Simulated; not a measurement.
## Run report: TlBr, phonon calculation

- system: TlBr (Pm-3m, 2 atoms in the cell)
- method: DFT, r2SCAN, PAW with the program's default frozen-core files, scalar-relativistic; harmonic phonons by finite displacements, no spin polarisation

The structure derives from an entry of the Crystallography Open Database. It belongs to a series of runs on one base structure; here: zone-centre phonons by PAW. Figures and captions count atoms from 1; the log counts them from 0 in places.

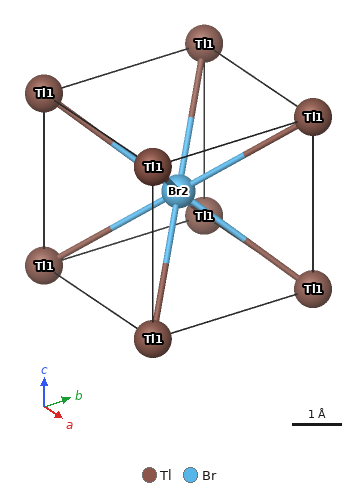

**Figure 1.** The structure (ball-and-stick view of the cell of the calculation, seen at an oblique angle; atoms are numbered from 1 in the order of the input). Near neighbours in the crystal (not all of them lie inside the picture): Tl has 8 Br at 3.46 Å; Br has 8 Tl at 3.46 Å.

## The input
```yaml
crystal:
  lattice:
    - [3.9964367115, 0.0, 0.0]
    - [0.0, 3.9964367115, 0.0]
    - [0.0, 0.0, 3.9964367115]
  atoms:
    - { symbol: Tl, position: [0.0, 0.0, 0.0] }
    - { symbol: Br, position: [0.5, 0.5, 0.5] }
kpoints:
  mp_grid: { grid: [6, 6, 6] }
scf:
  occupations: { method: fixed }
hamiltonian:
  xc: r2scan
  pseudopotentials: { kind: paw }
phonons:
  supercell: [1, 1, 1]
```

Run on 1 thread of Intel Xeon (Granite Rapids), 64 GiB of memory available, shared host.

Command:
```bash
dft run input.yaml --threads 1 --pin off --max-ram 3072MiB --backend cpu --events-out ev --progress --plain --runs-dir out
```

## What the program printed
```
Engine: dft, x86_64-unknown-linux-gnu
Pseudopotentials: kind: paw
Pseudopotential: Tl, paw, valence charge 13, recommended cutoff 500 eV (meta_gga), Tl.paw
Pseudopotential: Br, paw, valence charge 7, recommended cutoff 500 eV (meta_gga), Br.paw
Functional definition: r2SCAN
  parameter k0 = 0.174
  parameter k1 = 0.065
  parameter a1 = 4.9479
  exchange = r2scan_x(k0 = k0, k1 = k1, a1 = a1)
  correlation = r2scan_c
Crystal: 2 atoms, lattice volume = 63.829 Å³
Basis set: ecut = 500 eV, 1647 PW (Γ), exchange–correlation on 150×150×150 points (125 copies of the dense FFT grid, shifted against one another)
Bands: 14, of which v1, the nominal top of the filled ones, is band 10 counted from 1 (9 counted from 0)
Symmetry: 48 space group operations
k-points: 20 of 216
Non-local potential: Tl, projectors of the file, l = 0: 2, l = 1: 2, l = 2: 2, l = 3: 1
Non-local potential: Br, projectors of the file, l = 0: 2, l = 1: 2, l = 2: 2
PAW form: soft (Blöchl's): semilocal exchange-correlation on the pseudo side does not see the compensation charge
PAW frozen core: Tl, regenerated for the run's functional (the file was generated under x = pbe(κ = 0.804, μ = 0.2195149727645171), c = pbe(β = 0.06672455060314922))
PAW frozen core: Br, regenerated for the run's functional (the file was generated under x = pbe(κ = 0.804, μ = 0.2195149727645171), c = pbe(β = 0.06672455060314922))
PAW one-centre angular grid: Tl, 590 points (default); XC on 160 Gauss nodes
PAW one-centre angular grid: Br, 302 points (default); XC on 160 Gauss nodes
Initial density: superposition of atomic densities (neutral atoms: chi_scale 0, normalization atom), corrected by the library's trained network
Initial wavefunctions: pseudopotential atomic-orbital guess
Functional: x = r2scan, c = r2scan; τ floored in thin density (d = 2e-4 eV/Å³)
SCF iter   1: F=—  HF=-14253.391815 eV  |F-HF|=—  |Δ(HF+E_count)|=         —  Δρ=5.85e-3  dr2=2.14e-2  dr2_τ=3.86e-3  ethr=1.77e-3  ⟨swp⟩=5.0  Hψ=1380  notcnv=0  defer=32
preconditioner: auto → Resta (q_TF=auto, 2.249 Å⁻¹)  ε∞=3.3  [insulator: Δε(μ)=2.372 eV  Ē_g=13.828 eV  n_scr=18 (ndim 8)  ℏωp=20.8 eV  f_vac=0.000  ε∞_Penn≈3.3]
SCF iter   2: F=—  HF=-14253.386176 eV  |F-HF|=—  |Δ(HF+E_count)|=   5.64e-3  Δρ=1.94e-3  dr2=2.69e-3  dr2_τ=3.35e-4  ethr=1.07e-4  ⟨swp⟩=2.0  Hψ=656  notcnv=0  defer=35
SCF iter   3: F=—  HF=-14253.385713 eV  |F-HF|=—  |Δ(HF+E_count)|=   4.63e-4  Δρ=4.16e-4  dr2=1.40e-4  dr2_τ=7.22e-6  ethr=1.34e-5  ⟨swp⟩=2.0  Hψ=505  notcnv=0  defer=35
SCF iter   4: F=—  HF=-14253.385753 eV  |F-HF|=—  |Δ(HF+E_count)|=   4.02e-5  Δρ=9.49e-5  dr2=4.37e-6  dr2_τ=5.74e-7  ethr=6.98e-7  ⟨swp⟩=2.3  Hψ=488  notcnv=0  defer=33
SCF iter   5: F=—  HF=-14253.385744 eV  |F-HF|=—  |Δ(HF+E_count)|=   9.05e-6  Δρ=1.76e-5  dr2=2.28e-7  dr2_τ=1.56e-8  ethr=2.18e-8  ⟨swp⟩=2.0  Hψ=472  notcnv=0  defer=7
SCF iter   6: F=—  HF=-14253.385743 eV  |F-HF|=—  |Δ(HF+E_count)|=   1.07e-6  Δρ=3.89e-6  dr2=1.12e-8  dr2_τ=7.59e-10  ethr=1.14e-9  ⟨swp⟩=2.0  Hψ=479  notcnv=0  defer=1
SCF iter   7: F=—  HF=-14253.385743 eV  |F-HF|=—  |Δ(HF+E_count)|=   4.96e-9  Δρ=7.41e-7  dr2=2.74e-10  dr2_τ=3.97e-11  ethr=5.58e-11  ⟨swp⟩=2.0  Hψ=477  notcnv=0  defer=1
SCF iter   8: F=-14253.385743 eV  HF=-14253.385743 eV  |F-HF|=1.09e-11  |Δ(HF+E_count)|=  3.69e-10  Δρ=1.24e-7  dr2=9.96e-12  dr2_τ=1.41e-12  ethr=1.00e-12  ⟨swp⟩=7.0  Hψ=1534  notcnv=0
SCF 1 converged in 8 iterations: F = -14253.385743 eV  dr2 = 9.96e-12
  greatest PAW one-centre occupation: 0.965 electrons in one spin orbital (limit 2), on the Tl atom at site 0 (counted from 0), in its partial waves of l = 2
Initial density: handed on by an earlier stage of this run
Initial wavefunctions: those handed on with the density
iter 1 solved again at ethr=1.00e-12 eV; its pass at ethr=3.10e-3 eV (dr2=1.11e-11 eV) is discarded
SCF iter   1: F=—  HF=-14253.385743 eV  |F-HF|=—  |Δ(HF+E_count)|=         —  Δρ=1.24e-7  dr2=9.97e-12  dr2_τ=1.40e-12  ethr=1.00e-12  ⟨swp⟩=2.0  Hψ=1544  notcnv=0
preconditioner: auto → Resta (q_TF=auto, 2.249 Å⁻¹)  ε∞=3.3  [insulator: Δε(μ)=2.328 eV  Ē_g=13.730 eV  n_scr=18 (ndim 8)  ℏωp=20.8 eV  f_vac=0.000  ε∞_Penn≈3.3]
SCF iter   2: F=-14253.385743 eV  HF=-14253.385743 eV  |F-HF|=3.64e-12  |Δ(HF+E_count)|=  3.64e-12  Δρ=5.75e-8  dr2=1.99e-12  dr2_τ=1.41e-13  ethr=1.00e-12  ⟨swp⟩=4.0  Hψ=939  notcnv=0
SCF 2 converged in 2 iterations: F = -14253.385743 eV  dr2 = 1.99e-12
Symmetry: 6 space group operations
k-points: 32 of 216 (time reversal used)
iter 1 solved again at ethr=3.45e-7 eV; its pass at ethr=3.10e-3 eV (dr2=6.89e-5 eV) is discarded
SCF iter   1: F=—  HF=-14253.385739 eV  |F-HF|=—  |Δ(HF+E_count)|=         —  Δρ=2.79e-5  dr2=6.34e-7  dr2_τ=1.25e-8  ethr=3.45e-7  ⟨swp⟩=3.0  Hψ=2677  notcnv=0  defer=58
SCF iter   2: F=—  HF=-14253.385742 eV  |F-HF|=—  |Δ(HF+E_count)|=   3.20e-6  Δρ=1.55e-5  dr2=1.85e-7  dr2_τ=4.17e-9  ethr=3.17e-9  ⟨swp⟩=2.8  Hψ=776  notcnv=0  defer=43
SCF iter   3: F=—  HF=-14253.385742 eV  |F-HF|=—  |Δ(HF+E_count)|=   2.02e-8  Δρ=3.89e-6  dr2=9.41e-9  dr2_τ=6.15e-10  ethr=9.26e-10  ⟨swp⟩=2.1  Hψ=731  notcnv=0  defer=43
SCF iter   4: F=—  HF=-14253.385742 eV  |F-HF|=—  |Δ(HF+E_count)|=  1.75e-10  Δρ=1.24e-6  dr2=1.30e-9  dr2_τ=1.61e-10  ethr=4.70e-11  ⟨swp⟩=2.0  Hψ=697  notcnv=0  defer=43
SCF iter   5: F=—  HF=-14253.385742 eV  |F-HF|=—  |Δ(HF+E_count)|=  4.15e-10  Δρ=4.65e-7  dr2=2.02e-10  dr2_τ=1.40e-12  ethr=6.51e-12  ⟨swp⟩=2.4  Hψ=767  notcnv=0  defer=43
SCF iter   6: F=-14253.385742 eV  HF=-14253.385742 eV  |F-HF|=9.09e-12  |Δ(HF+E_count)|=  3.27e-11  Δρ=6.62e-8  dr2=3.81e-12  dr2_τ=1.72e-13  ethr=1.00e-12  ⟨swp⟩=5.0  Hψ=2441  notcnv=0
SCF 3 converged in 6 iterations: F = -14253.385742 eV  dr2 = 3.81e-12
iter 1 solved again at ethr=6.80e-9 eV; its pass at ethr=3.10e-3 eV (dr2=1.36e-6 eV) is discarded
SCF iter   1: F=—  HF=-14253.385742 eV  |F-HF|=—  |Δ(HF+E_count)|=         —  Δρ=2.80e-5  dr2=6.60e-7  dr2_τ=1.19e-8  ethr=6.80e-9  ⟨swp⟩=4.0  Hψ=2902  notcnv=0  defer=44
SCF iter   2: F=—  HF=-14253.385742 eV  |F-HF|=—  |Δ(HF+E_count)|=   1.53e-7  Δρ=1.55e-5  dr2=1.76e-7  dr2_τ=6.38e-9  ethr=3.30e-9  ⟨swp⟩=2.0  Hψ=742  notcnv=0  defer=45
SCF iter   3: F=—  HF=-14253.385742 eV  |F-HF|=—  |Δ(HF+E_count)|=   2.18e-8  Δρ=2.83e-6  dr2=4.64e-9  dr2_τ=3.24e-10  ethr=8.78e-10  ⟨swp⟩=2.0  Hψ=720  notcnv=0  defer=45
SCF iter   4: F=—  HF=-14253.385742 eV  |F-HF|=—  |Δ(HF+E_count)|=   2.80e-9  Δρ=7.99e-7  dr2=5.39e-10  dr2_τ=2.86e-11  ethr=2.32e-11  ⟨swp⟩=2.2  Hψ=756  notcnv=0  defer=45
SCF iter   5: F=—  HF=-14253.385742 eV  |F-HF|=—  |Δ(HF+E_count)|=  2.04e-10  Δρ=1.61e-7  dr2=2.24e-11  dr2_τ=1.08e-12  ethr=2.70e-12  ⟨swp⟩=2.1  Hψ=718  notcnv=0  defer=45
SCF iter   6: F=-14253.385742 eV  HF=-14253.385742 eV  |F-HF|=7.28e-12  |Δ(HF+E_count)|=  2.91e-11  Δρ=3.27e-8  dr2=1.08e-12  dr2_τ=2.48e-14  ethr=1.00e-12  ⟨swp⟩=6.0  Hψ=2144  notcnv=0
SCF 4 converged in 6 iterations: F = -14253.385742 eV  dr2 = 1.08e-12
SCF converged after 2 iterations
Free energy (F): -14253.385743 eV
Harris-Foulkes:  -14253.385743 eV  (|F-HF|=3.64e-12)
Internal energy: -14253.385743 eV  (E = F + TS)
E sigma→0 (E₀):  -14253.385743 eV
Fermi energy:    4.683839 eV
--- Per-component energies (eV) ---
  E_band       = -55.241259
  E_kinetic    = 466.052228
  E_local      = -1233.883614  (includes V_loc(G=0)·N_el)
  E_nonlocal   = 388.040895
  E_hartree    = 432.391929
  E_xc         = -470.185905
  E_vxc        = -271.909957  (∫ρ·V_xc dr)
  E_paw        = -12459.420087  (= ΣΔE_a)
  E_vpaw       = -286.151096  (= ΣTr[D̂ρ^β])
  E_aug_tail   = 0.000016  (compensation charges beyond the density's cutoff)
  E_vtau       = 17.826427  (kinetic-family band-sum trace: ∫τ·v_τ [+ j·A + Jᵃ·Aᵃ] dr)
  E_ewald      = -1377.262773
  E_core_change = 0.881567  (= ΣΔE_core)
  E_smearing   = -0.000000  (= −TS)
  E_closure    = -0.000000  (closes the sum)
  Σ components = -14253.385743   (vs F -14253.385743, Δ=0.00e0)
--- Forces (eV/Å), atoms counted from 1 ---
  atom   1  Tl     0.00000000    -0.00000000    -0.00000000
  atom   2  Br     0.00000000     0.00000000     0.00000000
  max |Σ_I F_I| component: 1.24e-29 eV/Å
--- Band table (eV; the first three rows and the last of 20) ---
  k-point 0: bands = ["-9.4680", "-5.7855", "-5.7855", "-5.6104", "-5.6104", "-5.6104", "0.1290", "3.3745", "3.3745", "3.3745", "12.2552", "12.2552", "12.3710", "12.3710"]
  k-point 1: bands = ["-9.4122", "-5.7832", "-5.7537", "-5.6247", "-5.6247", "-5.6091", "-0.1222", "3.4852", "3.4852", "3.5589", "10.3358", "11.9989", "11.9989", "12.4333"]
  k-point 2: bands = ["-9.2956", "-5.7785", "-5.6917", "-5.6531", "-5.6531", "-5.6065", "-0.5996", "3.7236", "3.7236", "4.1367", "8.1525", "11.2717", "11.2717", "12.9139"]
  k-point 19: bands = ["-8.9311", "-5.7361", "-5.7361", "-5.7361", "-5.5646", "-5.5646", "1.9597", "2.7407", "2.7407", "2.7407", "7.2432", "7.2432", "7.2432", "18.3316"]
--- Phonons: 2 displaced members + reference (amplitude 0.0025 Å, Σ member SCF iterations 12) ---
  symmetry images taken by strict's conditions (phonons.symmetry_images: auto; settled by no image being taken that strict refuses)
  ASR residual: 7.656e-4 → 0.000e0 eV/Å²; symmetrization residual: 2.221e-4 eV/Å²
  largest component of a force at the reference: 8.4e-30 eV/Å
  ASR residual per site (eV/Å²): 7.17e-4 7.66e-4
  Γ frequencies (cm⁻¹): 0.00 0.00 0.00 33.66 33.66 33.66
  density of states and harmonic sums: on the 16×16×16 q-mesh, interpolated from the force constants of a 1×1×1 supercell (no non-analytic term)
  largest difference from the sums on the solved wave vectors: F 1.01e0 eV, S 1.27e-3 and C_V 2.58e-4 eV/K
  zero-point energy: 0.008472 eV/cell   skipped modes (ω ≤ 0): 3   left out of the sums: 1.22e-4 of the cell's modes: C_V's classical limit lies that fraction below 3 k_B per atom; for a crystal, a wire or a layer, F and S can be off by more, and a phonons.interpolated_qmesh denser along its periods is the remedy for the sampling
```

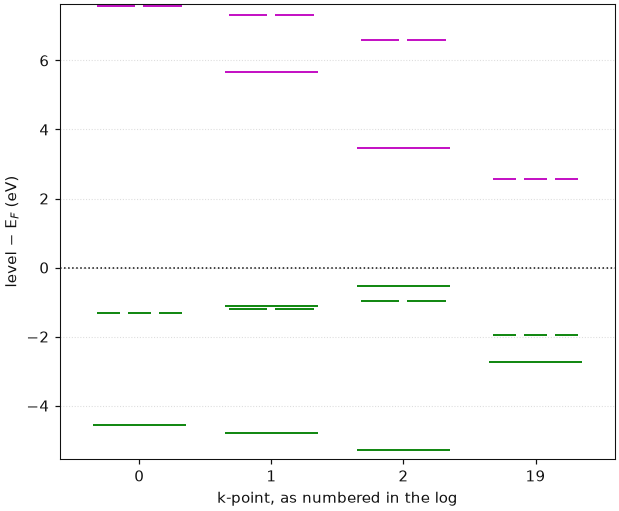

**Figure 2.** Kohn–Sham levels near the Fermi level (dotted) at the few k-points that the log prints; levels within 0.02 eV of each other stand side by side. Among these points the highest filled and lowest empty levels are 3.11 eV apart; the gap on the full mesh, 2.33 eV, has an edge at a point that isn't printed.

## Summary

| quantity | value |
| --- | --- |
| outcome | converged |
| space group (tolerance 0.01 Å) | Pm-3m (221) |
| electrons treated | 20 |
| free energy | −14253.3857 eV |
| Fermi energy | 4.684 eV |
| gap on the k-point mesh | 2.33 eV |
| largest force (length of the vector) | under 0.001 eV/Å |
| wall time | 8.7 s |
| peak memory | 0.59 GiB |

## Notes

Spin–orbit coupling is left out, which matters for Tl.
